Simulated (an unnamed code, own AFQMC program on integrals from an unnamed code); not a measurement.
**NHO (singlet): quantum Monte Carlo beside coupled cluster at distance N1–O2 = 1.881 Å, cc-pVDZ**

How near does AFQMC come to the top of the ladder for NHO (singlet)?

Method: cc-pVDZ, frozen cores; program: unnamed code, Gaussian basis, and an in-house AFQMC program on its integrals; all values are calculated.

To be run: PBE (unrestricted); r2SCAN (unrestricted); PBE0 (unrestricted); B3LYP (unrestricted); wB97M-V (unrestricted); B2PLYP (unrestricted); CCSD(T) on RHF; CCSDT(Q) on RHF; Phaseless AFQMC, CISD trial on RHF; UHF; CCSDT(Q) on UHF; Phaseless AFQMC, CISD trial on UHF.

4 further runs of the same task are left out: 1 for a known fault of the program, 3 that didn't finish.

## (1) What is computed

The geometry derives from a PBE0/def2-TZVP stationary point (not a proven minimum). One bond is set to the value named and the two fragments are kept rigid.

3 atoms, charge 0, spin multiplicity 1.

Atoms are counted from 1 here; the program's logs count them from 0.

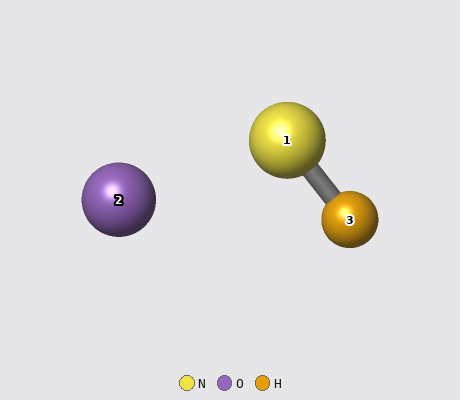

The geometry (nitrogen yellow, oxygen purple, hydrogen amber); atoms are numbered from 1 in the order of the file.

## (2) PBE (unrestricted)

in.yaml reads:

```yaml
crystal:
  periodic: [false, false, false]
  atoms:
    - {symbol: N, position_ang: [0.000000, -0.194075, 0.939921]}
    - {symbol: O, position_ang: [0.000000, 0.123300, -0.914110]}
    - {symbol: H, position_ang: [0.000000, 0.739749, 1.448522]}
basis:
  gaussian: {orbitals: cc-pVDZ}
magnetization: {spin_polarized: true, initial_magnetization: 0}
hamiltonian: {xc: {name: PBE}}
output: {orbitals: {seedname: orbitals}}
```

The run is started by

```bash
> dft run in.yaml --threads 1 --pin off --events-out ev --progress --plain --max-ram 1382MiB
```

What it wrote:

```text
Functional definition: PBE
  name "PBE"
  cite "Perdew, Burke & Ernzerhof, Phys. Rev. Lett. 77, 3865 (1996) doi:10.1103/PhysRevLett.77.3865"
  parent pbe
  parameter kappa = 0.804
  parameter beta = 0.06672455060314922
  exchange = pbe_x(kappa = kappa, mu = beta*pi^2/3)
  correlation = pbe_c(beta = beta)
391 factors; their error is unknown
mean field evaluation 1: about -3540.4330 eV, gradient 2.1e1 eV
mean field evaluation 2: about -3492.5035 eV, gradient 8.3e1 eV
mean field evaluation 4: about -3542.1014 eV, gradient 5.8e0 eV
mean field evaluation 8: about -3542.1014 eV, gradient 5.8e0 eV
mean field evaluation 16: about -3542.2248 eV, gradient 6.1e-6 eV
mean field evaluation 32: about -3542.7666 eV, gradient 7.1e-3 eV
mean field evaluation 64: about -3542.7409 eV, gradient 8.2e-5 eV
mean field evaluation 96: about -3539.2506 eV, gradient 9.1e-5 eV
mean field evaluation 128: about -3542.7409 eV, gradient 1.4e-2 eV
mean field evaluation 160: about -3541.6517 eV, gradient 1.1e1 eV
mean field -3542.76654694 eV, -130.1942692265 hartree, gradient 2.7e-6 eV, S^2 0.975806; 16 other end points of the search recorded, 0 dependent functions left out
reference -3542.76656187 eV, -130.1942697752 hartree; 8, 8 occupied and 25, 25 virtual orbitals, 391 factors
Total energy: -3542.76656187 eV, -130.1942697752 hartree
```

Run time: 6 s. Hardware: 1 thread of Arm Neoverse V1, shared host.

From the report: ⟨S²⟩ of the determinant 0.976 (pure singlet: 0.00). The determinant is far from a pure spin state, so its energy mixes those of several spin states (harmless only where they are near-degenerate, as at dissociation).

## (3) r2SCAN (unrestricted)

in.yaml: that of step 2 with these lines changed.

```diff
@@ -9,3 +9,2 @@
 magnetization: {spin_polarized: true, initial_magnetization: 0}
-hamiltonian: {xc: {name: PBE}}
-output: {orbitals: {seedname: orbitals}}
+hamiltonian: {xc: {name: r2SCAN}}
```

Same command.

What it wrote, shortened:

```text
Functional definition: r2SCAN
  name "r2SCAN"
  cite "Furness, Kaplan, Ning, Perdew & Sun, J. Phys. Chem. Lett. 11, 8208 (2020) doi:10.1021/acs.jpclett.0c02405"
  cite "Furness, Kaplan, Ning, Perdew & Sun, J. Phys. Chem. Lett. 11, 9248 (2020) doi:10.1021/acs.jpclett.0c03077"
  parent r2scan
[...]
391 factors; their error is unknown
[...]
mean field -3544.82677949 eV, -130.2699813765 hartree, gradient 9.4e-6 eV, S^2 1.161006; 16 other end points of the search recorded, 0 dependent functions left out
reference -3544.82678364 eV, -130.2699815289 hartree; 8, 8 occupied and 25, 25 virtual orbitals, 391 factors
Total energy: -3544.82678364 eV, -130.2699815289 hartree
```

It took 18 s on 1 thread of Arm Neoverse V1, shared host.

From the report: ⟨S²⟩ of the determinant 1.161 (pure singlet: 0.00). The determinant is far from a pure spin state, so its energy mixes those of several spin states (harmless only where they are near-degenerate, as at dissociation).

## (4) PBE0 (unrestricted)

in.yaml: that of step 3 with these lines changed.

```diff
@@ -9,2 +9,3 @@
 magnetization: {spin_polarized: true, initial_magnetization: 0}
-hamiltonian: {xc: {name: r2SCAN}}
+hamiltonian: {xc: {name: PBE0}}
+output: {orbitals: {seedname: orbitals}}
```

The command is unchanged.

What it wrote, shortened:

```text
Functional definition: PBE0
  name "PBE0"
  cite "Adamo & Barone, J. Chem. Phys. 110, 6158 (1999) doi:10.1063/1.478522"
  cite "Perdew, Burke & Ernzerhof, Phys. Rev. Lett. 77, 3865 (1996) doi:10.1103/PhysRevLett.77.3865"
  parent pbe
[...]
312 factors; integrals over basis functions are off by at most 6.3e-4 eV
[...]
mean field -3542.59236675 eV, -130.1878682229 hartree, gradient 7.9e-6 eV, S^2 1.253456; 7 other end points of the search recorded, 0 dependent functions left out
reference -3542.59237773 eV, -130.1878686262 hartree; 8, 8 occupied and 25, 25 virtual orbitals, 312 factors
Total energy: -3542.59237773 eV, -130.1878686262 hartree
```

Wall time 4.6 s (1 thread of Arm Neoverse V1, shared host).

From the report: ⟨S²⟩ of the determinant 1.253 (pure singlet: 0.00). The determinant is far from a pure spin state, so its energy mixes those of several spin states (harmless only where they are near-degenerate, as at dissociation).

## (5) B3LYP (unrestricted)

in.yaml: that of step 4 with these lines changed.

```diff
@@ -9,3 +9,2 @@
 magnetization: {spin_polarized: true, initial_magnetization: 0}
-hamiltonian: {xc: {name: PBE0}}
-output: {orbitals: {seedname: orbitals}}
+hamiltonian: {xc: {name: B3LYP}}
```

The command is unchanged.

What it wrote, shortened:

```text
Functional definition: B3LYP
  name "B3LYP"
  cite "Stephens, Devlin, Chabalowski & Frisch, J. Phys. Chem. 98, 11623 (1994) doi:10.1021/j100096a001"
  cite "Becke, Phys. Rev. A 38, 3098 (1988) doi:10.1103/PhysRevA.38.3098"
  cite "Lee, Yang & Parr, Phys. Rev. B 37, 785 (1988) doi:10.1103/PhysRevB.37.785"
  cite "Vosko, Wilk & Nusair, Can. J. Phys. 58, 1200 (1980) doi:10.1139/p80-159"
[...]
312 factors; integrals over basis functions are off by at most 6.3e-4 eV
[...]
mean field -3546.53484710 eV, -130.3327517034 hartree, gradient 3.3e-6 eV, S^2 1.152487; 9 other end points of the search recorded, 0 dependent functions left out
reference -3546.53496955 eV, -130.3327562032 hartree; 8, 8 occupied and 25, 25 virtual orbitals, 312 factors
Total energy: -3546.53496955 eV, -130.3327562032 hartree
```

It took 8 s on 1 thread of Arm Neoverse V1, shared host.

From the report: ⟨S²⟩ of the determinant 1.152 (pure singlet: 0.00). The determinant is far from a pure spin state, so its energy mixes those of several spin states (harmless only where they are near-degenerate, as at dissociation).

## (6) wB97M-V (unrestricted)

in.yaml: that of step 5 with these lines changed.

```diff
@@ -9,2 +9,3 @@
 magnetization: {spin_polarized: true, initial_magnetization: 0}
-hamiltonian: {xc: {name: B3LYP}}
+hamiltonian: {xc: {name: wB97M-V}}
+output: {orbitals: {seedname: orbitals}}
```

The command is unchanged.

What it wrote, shortened:

```text
Functional definition: wB97M-V
  name "wB97M-V"
  cite "Mardirossian & Head-Gordon, J. Chem. Phys. 144, 214110 (2016) doi:10.1063/1.4952647"
  cite "Becke, J. Chem. Phys. 107, 8554 (1997) doi:10.1063/1.475007"
  cite "Vydrov & Van Voorhis, J. Chem. Phys. 133, 244103 (2010) doi:10.1063/1.3521275"
  # Of w^i u^j: cxij and so on, Table III.
[...]
  gx(w, u) = 1 - cx + cx01*u + cx10*w
  gss(w, u) = css00 + css04*u^4 + css10*w + css20*w^2 + css43*w^4*u^3
  gos(w, u) = cos00 + cos10*w + (cos20 + cos21*u)*w^2 + (cos60 + cos61*u)*w^6
[...]
      + integral(e_c_pw_mod_opposite_spin*gos(b97_w_opposite, b97_u_opposite)) + vv10(b, c)
312 factors; integrals over basis functions are off by at most 6.3e-4 eV
75 factors; integrals over basis functions are off by at most 3.8e-5 eV
[...]
mean field -3545.23408170 eV, -130.2849494566 hartree, gradient 2.0e-6 eV, S^2 1.251057; 7 other end points of the search recorded, 0 dependent functions left out
reference -3545.23409832 eV, -130.2849500672 hartree; 8, 8 occupied and 25, 25 virtual orbitals, 312 factors
Total energy: -3545.23409832 eV, -130.2849500672 hartree
```

Run time: 15 s. Hardware: 1 thread of Arm Neoverse V1, shared host.

From the report: ⟨S²⟩ of the determinant 1.251 (pure singlet: 0.00). The determinant is far from a pure spin state, so its energy mixes those of several spin states (harmless only where they are near-degenerate, as at dissociation).

## (7) B2PLYP (unrestricted)

in.yaml: that of step 6 with these lines changed.

```diff
@@ -9,3 +9,3 @@
 magnetization: {spin_polarized: true, initial_magnetization: 0}
-hamiltonian: {xc: {name: wB97M-V}}
-output: {orbitals: {seedname: orbitals}}
+hamiltonian: {xc: {name: B2PLYP}}
+correlation: {electrons: outside_noble_gas}
```

Same command.

What it wrote, shortened:

```text
Functional definition: B2PLYP
  name "B2PLYP"
  cite "Grimme, J. Chem. Phys. 124, 034108 (2006) doi:10.1063/1.2148954"
  cite "Becke, Phys. Rev. A 38, 3098 (1988) doi:10.1103/PhysRevA.38.3098"
  cite "Lee, Yang & Parr, Phys. Rev. B 37, 785 (1988) doi:10.1103/PhysRevB.37.785"
[...]
312 factors; integrals over basis functions are off by at most 6.3e-4 eV
[...]
mean field -3541.08128793 eV, -130.1323371004 hartree, gradient 5.3e-9 eV, S^2 1.528941; 10 other end points of the search recorded, 0 dependent functions left out
2 core orbitals not correlated: weight in the atoms' cores, before any rotation towards them, 1.000 or more for the frozen orbitals, at most 0.000 for the correlated occupied ones
reference -3541.08136598 eV, -130.1323399687 hartree; 6, 6 occupied and 25, 25 virtual orbitals, 312 factors
second order -7.98961866 eV of doubles, -0.00000000 eV of singles
Total energy: -3543.23856302 eV, -130.2116154977 hartree
```

Run time: 7.5 s. Hardware: 1 thread of Arm Neoverse V1, shared host.

From the report: ⟨S²⟩ of the determinant 1.529 (pure singlet: 0.00). The determinant is far from a pure spin state, so its energy mixes those of several spin states (harmless only where they are near-degenerate, as at dissociation).

## (8) CCSD(T) on RHF

in.yaml: that of step 7 with these lines changed.

```diff
@@ -8,4 +8,3 @@
   gaussian: {orbitals: cc-pVDZ}
-magnetization: {spin_polarized: true, initial_magnetization: 0}
-hamiltonian: {xc: {name: B2PLYP}}
-correlation: {electrons: outside_noble_gas}
+magnetization: {spin_polarized: false}
+correlation: {method: ccsd_t, electrons: outside_noble_gas, hamiltonian_folder: ham}
```

Launched as before.

What it wrote, shortened:

```text
Functional definition: HF
  name "HF"
  cite "Fock, Z. Phys. 61, 126 (1930) doi:10.1007/BF01340294"
  parent pbe
[...]
312 factors; integrals over basis functions are off by at most 6.3e-4 eV
[...]
mean field -3525.80532002 eV, -129.5709556340 hartree, gradient 2.7e-6 eV, S^2 0.000000; 15 other end points of the search recorded, 0 dependent functions left out; unrestricted orbitals would lower it
[...]
determinant -3525.80532002 eV, -129.5709556340 hartree, with singles and doubles -3534.05244815 eV, -129.8740320027 hartree
determinant -3524.86864554 eV, -129.5365334817 hartree, with singles and doubles -3533.19813539 eV, -129.8426365879 hartree
determinant -3524.73960778 eV, -129.5317914314 hartree, with singles and doubles -3534.01358335 eV, -129.8726037476 hartree
determinant -3524.03131150 eV, -129.5057620235 hartree, with singles and doubles -3537.10566114 eV, -129.9862355105 hartree
[...]
determinant -3524.03131150 eV, -129.5057620235 hartree, with singles and doubles -3537.22513353 eV, -129.9906260398 hartree
determinant -3524.03131150 eV, -129.5057620235 hartree, with singles and doubles -3537.22513093 eV, -129.9906259445 hartree
unrestricted determinant -3530.53049680 eV, -129.7446026780 hartree, S^2 1.7667
2 core orbitals not correlated: weight in the atoms' cores, before any rotation towards them, 1.000 or more for the frozen orbitals, at most 0.000 for the correlated occupied ones
reference -3524.03131150 eV, -129.5057620235 hartree; 6, 6 occupied and 25, 25 virtual orbitals, 312 factors
second order -14.79305875 eV of doubles, -0.00000000 eV of singles
cycle   1  -11.60170017 eV  change   -7.6e-1 eV  update   1.2e-1
[...]
cycle  19  -13.19382752 eV  change    3.9e-6 eV  update   2.4e-6
perturbative correction -1.24225707 eV, -0.0456521052 hartree
WARN: the results are in doubt because among natural orbitals full CI differs from the method by -0.136 eV
Total energy: -3538.46739609 eV, -130.0362783469 hartree
In doubt: among natural orbitals full CI differs from the method by -0.136 eV
```

Run time: 2.8 s. Hardware: 1 thread of Arm Neoverse V1, shared host.

From the report: correlation -14.4361 eV; T1 0.036; largest double amplitude 0.43. The program marks this result as in doubt; its last lines say why.

This run also writes the integrals to the folder ham.

## (9) CCSDT(Q) on RHF

in.yaml: that of step 8 with these lines changed.

```diff
@@ -9,2 +9,2 @@
 magnetization: {spin_polarized: false}
-correlation: {method: ccsd_t, electrons: outside_noble_gas, hamiltonian_folder: ham}
+correlation: {method: ccsdt_q, electrons: outside_noble_gas}
```

Launched as before.

What it wrote, shortened:

```text
Functional definition: HF
  name "HF"
  cite "Fock, Z. Phys. 61, 126 (1930) doi:10.1007/BF01340294"
  parent pbe
[...]
557 factors; integrals over basis functions are off by at most 1.5e-7 eV
[...]
mean field -3525.80537950 eV, -129.5709578201 hartree, gradient 2.7e-6 eV, S^2 0.000000; 15 other end points of the search recorded, 0 dependent functions left out; unrestricted orbitals would lower it
[...]
determinant -3525.80537950 eV, -129.5709578201 hartree, with singles and doubles -3534.05252210 eV, -129.8740347204 hartree
determinant -3524.86870073 eV, -129.5365355099 hartree, with singles and doubles -3533.19764310 eV, -129.8426184965 hartree
determinant -3524.73966427 eV, -129.5317935077 hartree, with singles and doubles -3534.01364505 eV, -129.8726060150 hartree
determinant -3524.03135775 eV, -129.5057637230 hartree, with singles and doubles -3537.10569208 eV, -129.9862366477 hartree
[...]
determinant -3524.03135775 eV, -129.5057637230 hartree, with singles and doubles -3537.22516420 eV, -129.9906271669 hartree
determinant -3524.03135775 eV, -129.5057637230 hartree, with singles and doubles -3537.22516569 eV, -129.9906272218 hartree
unrestricted determinant -3530.53054163 eV, -129.7446043254 hartree, S^2 1.7667
2 core orbitals not correlated: weight in the atoms' cores, before any rotation towards them, 1.000 or more for the frozen orbitals, at most 0.000 for the correlated occupied ones
reference -3524.03135775 eV, -129.5057637230 hartree; 6, 6 occupied and 25, 25 virtual orbitals, 557 factors
second order -14.79308073 eV of doubles, -0.00000000 eV of singles
cycle   1  -11.60169881 eV  change   -7.6e-1 eV  update   1.4e-1
[...]
cycle  38  -14.36065358 eV  change   -5.8e-8 eV  update   8.2e-8
perturbative correction -0.28266014 eV, -0.0103875685 hartree
WARN: these amplitudes may be one of several solutions (largest doubles amplitude 0.55, level shift 8.37 eV)
Total energy: -3538.67467147 eV, -130.0438955765 hartree
```

Run time: 12 s. Hardware: 1 thread of Arm Neoverse V1, shared host.

From the report: correlation -14.6433 eV; T1 0.036; largest double amplitude 0.55. The report flags that the cluster equations may have other roots.

## (10) Phaseless AFQMC, CISD trial on RHF

It reads the integrals that the CCSD(T) run on this determinant wrote.

The run is started by

```bash
> afqmc ham --method phaseless --trial cisd --walkers 60 --populations 1 --least-time 40 --time-step 0.005 --steps-per-block 50 --equilibration-blocks 40 --max-blocks 300 --target-error 0.00084 --factor-cut 1e-05 --seed 8823 --release-times 0.24,0.51,0.99,1.62,2.4 --release-step 0.03 --release-every 4 --taylor-order 6
```

What it wrote:

```text
orbitals 31  electrons 6 6  factors 214 of 312
reference energy -129.50576202 Eh
CCSD correlation -0.48486393 Eh in 18 cycles, weight of the determinant in the CISD state 0.7082
energy of the start -129.990626 Eh
 block  time / (1/Eh)  mean weight  energy / Eh
     1     0.250  0.9971  -129.982516
     2     0.500  1.0005  -129.996768
     3     0.750  0.9966  -130.003803
     4     1.000  0.9985  -130.003887
     5     1.250  1.0015  -130.165069
     6     1.500  0.9965  -130.079481
     7     1.750  0.9987  -129.996556
     8     2.000  1.0004  -130.004485
     9     2.250  0.9989  -130.003096
    10     2.500  1.0002  -130.127404
    17     4.250  1.0020  -130.054363
    25     6.250  0.9999  -130.044746
    33     8.250  0.9986  -130.065972
    41    10.250  1.0005  -129.989153
    49    12.250  0.9977  -130.039447
    57    14.250  1.0026  -130.000273
    65    16.250  0.9966  -130.027648
    73    18.250  1.0002  -130.023427
    81    20.250  0.9971  -129.991437
    89    22.250  0.9991  -129.994499
    97    24.250  0.9989  -130.021499
   105    26.250  0.9990  -129.985475
   113    28.250  1.0003  -129.999469
   121    30.250  0.9963  -130.055471
   129    32.250  1.0013  -130.012645
   137    34.250  0.9978  -130.001803
   145    36.250  1.0014  -129.991448
   153    38.250  0.9963  -129.990092
   161    40.250  0.9983  -130.021694
   169    42.250  1.0015  -130.031380
   177    44.250  0.9994  -130.006723
   185    46.250  0.9968  -130.026066
   193    48.250  0.9987  -130.027725
   201    50.250  1.0022  -130.057564
   209    52.250  0.9990  -129.990673
   217    54.250  0.9993  -130.045318
   225    56.250  0.9992  -129.975606
   233    58.250  0.9992  -130.004338
   241    60.250  0.9966  -129.997769
   249    62.250  0.9970  -130.018015
   257    64.250  1.0017  -130.017030
   265    66.250  1.0041  -130.039272
   273    68.250  1.0029  -129.995796
   281    70.250  1.0006  -130.010487
   289    72.250  1.0019  -130.041000
   297    74.250  1.0022  -130.077786
   305    76.250  0.9989  -129.990537
   313    78.250  1.0016  -130.004987
   321    80.250  0.9948  -130.051703
   329    82.250  1.0012  -129.990399
   337    84.250  1.0020  -130.010102
blocks merged  error / Eh  count
     1  0.001455  300
     2  0.001677  150
     4  0.001861  75
     8  0.002255  37
    16  0.002347  18
    32  0.002837  9
released: time / (1/Eh)  energy / Eh  error  mean overlap
  0.24  -130.024254  0.002547  1.0171
  0.51  -130.023699  0.003400  1.0357
  0.99  -130.027262  0.002804  1.0467
  1.62  -130.039347  0.004774  1.0180
  2.40  -130.036165  0.006449  0.9939
energy -130.018943 +/- 0.002347 Eh
```

Energy -3537.9957 ± 0.0639 eV. Caveats: constraint bias not in the error; error above the target; large difference.

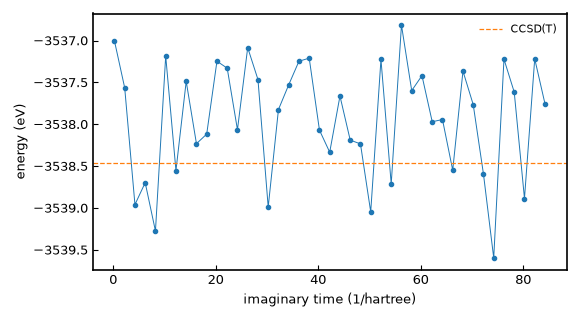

Block energies along the walk.

## (11) UHF

in.yaml: that of step 9 with these lines changed.

```diff
@@ -8,3 +8,4 @@
   gaussian: {orbitals: cc-pVDZ}
-magnetization: {spin_polarized: false}
-correlation: {method: ccsdt_q, electrons: outside_noble_gas}
+magnetization: {spin_polarized: true, initial_magnetization: 0}
+hamiltonian: {xc: hf}
+output: {orbitals: {seedname: orbitals}}
```

The run is started by

```bash
> dft run in.yaml --threads 1 --pin off --events-out ev --progress --plain --max-ram 1382MiB
```

What it wrote, shortened:

```text
Functional definition: HF
  name "HF"
  cite "Fock, Z. Phys. 61, 126 (1930) doi:10.1007/BF01340294"
  parent pbe
[...]
312 factors; integrals over basis functions are off by at most 6.3e-4 eV
[...]
mean field -3530.53049680 eV, -129.7446026781 hartree, gradient 5.2e-6 eV, S^2 1.766748; 10 other end points of the search recorded, 0 dependent functions left out
reference -3530.53049680 eV, -129.7446026781 hartree; 8, 8 occupied and 25, 25 virtual orbitals, 312 factors
Total energy: -3530.53049680 eV, -129.7446026781 hartree
```

Wall time 1.1 s (1 thread of Arm Neoverse V1, shared host).

From the report: ⟨S²⟩ of the determinant 1.767 (pure singlet: 0.00). The determinant is far from a pure spin state, so its energy mixes those of several spin states (harmless only where they are near-degenerate, as at dissociation).

[end of part 1 of 2]
